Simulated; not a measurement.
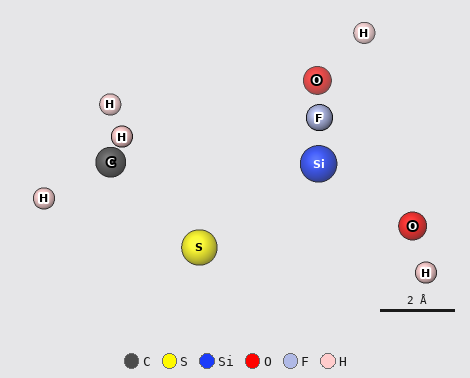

Fig. 1: The structure (ball-and-stick view, seen at a tilt). Sticks are drawn by distance; a stretched bond gets none, so the picture shows separate pieces.

CH$_{5}$FO$_{2}$SSi: single-point calculation

CH$_{5}$FO$_{2}$SSi, computed with RKS PBEsol-d4/def2-mTZVPP.

Some settings of this run were made unusual or wrong on purpose. The geometry comes from this level: PBE0-D4/def2-TZVP.

### What the program printed
```
Functional definition: PBEsol
  name "PBEsol"
  cite "Perdew et al., Phys. Rev. Lett. 100, 136406 (2008) doi:10.1103/PhysRevLett.100.136406"
  cite "Perdew, Burke & Ernzerhof, Phys. Rev. Lett. 77, 3865 (1996) doi:10.1103/PhysRevLett.77.3865"
  parent pbesol
  exchange = pbesol_x
  correlation = pbesol_c
3124 factors; integrals over basis functions are off by at most 1.3e-7 eV
mean field evaluation 1: about -26489.5150 eV, gradient 1.3e2 eV
mean field evaluation 2: about -25522.5674 eV, gradient 3.0e2 eV
mean field evaluation 4: about -26356.5531 eV, gradient 1.8e2 eV
mean field evaluation 8: about -26532.8578 eV, gradient 3.9e1 eV
mean field evaluation 16: about -26537.9457 eV, gradient 1.3e0 eV
mean field evaluation 32: about -26537.9730 eV, gradient 2.9e-4 eV
mean field evaluation 64: about -26537.7314 eV, gradient 8.2e0 eV
mean field evaluation 96: about -26526.6516 eV, gradient 7.2e1 eV
mean field evaluation 128: about -26535.2512 eV, gradient 9.1e0 eV
mean field evaluation 160: about -26537.9520 eV, gradient 1.5e-1 eV
mean field evaluation 192: about -26537.9790 eV, gradient 1.5e-5 eV
mean field evaluation 224: about -26537.9498 eV, gradient 2.1e0 eV
mean field evaluation 256: about -26504.9747 eV, gradient 9.6e1 eV
mean field evaluation 288: about -26537.8375 eV, gradient 6.1e0 eV
mean field evaluation 320: about -26536.9729 eV, gradient 1.2e1 eV
mean field evaluation 352: about -26537.9537 eV, gradient 7.3e-2 eV
mean field evaluation 384: about -26537.9476 eV, gradient 1.7e0 eV
mean field evaluation 416: about -26537.9540 eV, gradient 2.9e-1 eV
mean field -26537.97903977 eV, -975.2527416232 hartree, gradient 2.0e-8 eV, S^2 0.000000; 20 other end points of the search recorded, 0 dependent functions left out
the calculation of the forces begins
reference -26537.97904462 eV, -975.2527418017 hartree; 33, 33 occupied and 137, 137 virtual orbitals, 3124 factors
Total energy: -26538.04521895 eV, -975.2551736635 hartree
Atom 0 at    -1.807263    -0.327923     3.297023 Å, force    -1.879731     0.175261     0.799434 eV/Å
Atom 1 at     1.463617    -0.717251     2.305896 Å, force    -1.087775     0.255218    -0.272389 eV/Å
Atom 2 at     1.081009     0.211194    -1.526074 Å, force    -0.254747     0.654164    -0.878567 eV/Å
Atom 3 at     3.833077     0.346549    -2.882515 Å, force     1.412933     2.762398     1.632541 eV/Å
Atom 4 at    -0.669445    -1.862380    -2.951859 Å, force    -0.375085     1.518229    -3.144953 eV/Å
Atom 5 at    -0.263679     2.905111    -1.775848 Å, force     0.774324    -1.548381     0.151301 eV/Å
Atom 6 at    -1.853728    -0.724215     5.316074 Å, force     0.129358     0.561563    -2.929584 eV/Å
Atom 7 at    -3.025805    -1.664317     2.316217 Å, force     1.813249     1.914280     1.368426 eV/Å
Atom 8 at    -2.449026     1.599174     2.970210 Å, force     0.990467    -2.769035     0.421050 eV/Å
Atom 9 at     4.973059     1.655360    -2.364540 Å, force    -2.743332    -2.924017    -1.063316 eV/Å
Atom 10 at    -1.158229    -1.529014    -4.665278 Å, force     1.220340    -0.599678     3.916057 eV/Å
Dipole moment:    -0.159871    -0.426220     0.625943 e Å
```

The run was set up as follows.

### Input
```yaml
crystal:
  periodic: [false, false, false]
  atoms:
    - {symbol: C, position_ang: [-1.807263, -0.327923, 3.297023]}
    - {symbol: S, position_ang: [1.463617, -0.717251, 2.305896]}
    - {symbol: Si, position_ang: [1.081009, 0.211194, -1.526074]}
    - {symbol: O, position_ang: [3.833077, 0.346549, -2.882515]}
    - {symbol: O, position_ang: [-0.669445, -1.862380, -2.951859]}
    - {symbol: F, position_ang: [-0.263679, 2.905111, -1.775848]}
    - {symbol: H, position_ang: [-1.853728, -0.724215, 5.316074]}
    - {symbol: H, position_ang: [-3.025805, -1.664317, 2.316217]}
    - {symbol: H, position_ang: [-2.449026, 1.599174, 2.970210]}
    - {symbol: H, position_ang: [4.973059, 1.655360, -2.364540]}
    - {symbol: H, position_ang: [-1.158229, -1.529014, -4.665278]}
basis:
  gaussian: {orbitals: def2-mTZVPP}
hamiltonian: {xc: {name: PBEsol}, dispersion: d4}
accuracy: high
output: {forces: true}
```

Launched with:
```bash
dft run in.yaml --threads 4 --pin off --events-out ev --progress --plain --max-ram 10444MiB
```

### What the run reported

| quantity | value |
| --- | --- |
| outcome | converged |
| total energy | −26538.0452 eV |
| mean-field energy | −26537.9790 eV |
| dispersion energy | −0.0662 eV |
| SCF solution under orbital rotations | stable |
| largest force (length of the vector) | 4.148 eV/Å |
| dipole moment | 3.72 D |
| hardware | 4 threads of Arm Neoverse V2, 23 GiB of memory available, shared host |
| wall time | 45 s (CPU time 2.8 min) |
| peak memory | 0.55 GiB |

### What went wrong

A setting was made wrong on purpose: the coordinates are scaled as if typed in the wrong unit. The program still converged, but the numbers can't be taken as results for the intended system.
